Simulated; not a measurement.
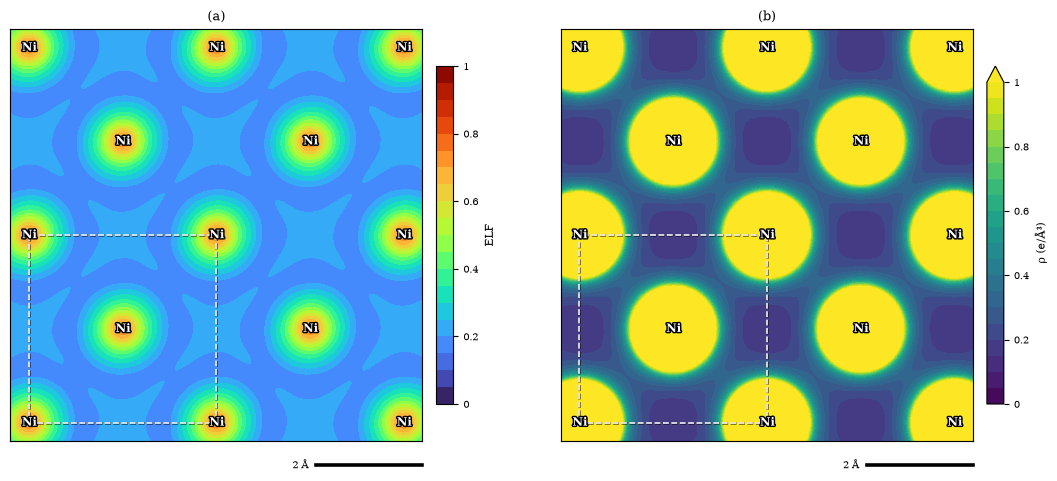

*Ni. (a) electron localisation function; (b) valence electron density on the (100) plane of the conventional cell.*

Space group Fm-3m; computed pressure about −9 GPa in this cell; computed without spin polarisation.

All numbers below come from DFT, HSE06, PAW, plane waves, scalar-relativistic.

Core electrons are frozen (PAW), and the valence fields are smoothed inside the atomic spheres.

Question: Describe what can be read from this map.

Answer: The section cuts through Ni sites.
Ni–Ni (2.50 Å): ρ at the midpoint is about 0.3 e/Å³; the ELF is about 0.20 at the midpoint; no localised pair shows between them.
Between the atoms the lowest density in this plane is 0.16 e/Å³.
The features right at Ni lie inside the PAW spheres, where the map follows smoothed inner orbitals and isn't to be read closely.

Question: Does the calculation make it a metal, or give it a gap?

Answer: It is gapless in this calculation (a metal or semimetal).

Run time: the run behind this (2 atoms in its input) took 10 s of wall time on 4 threads of Arm Neoverse V2, with a peak memory of 0.66 GiB. The host was shared with other jobs. The program was a development build.
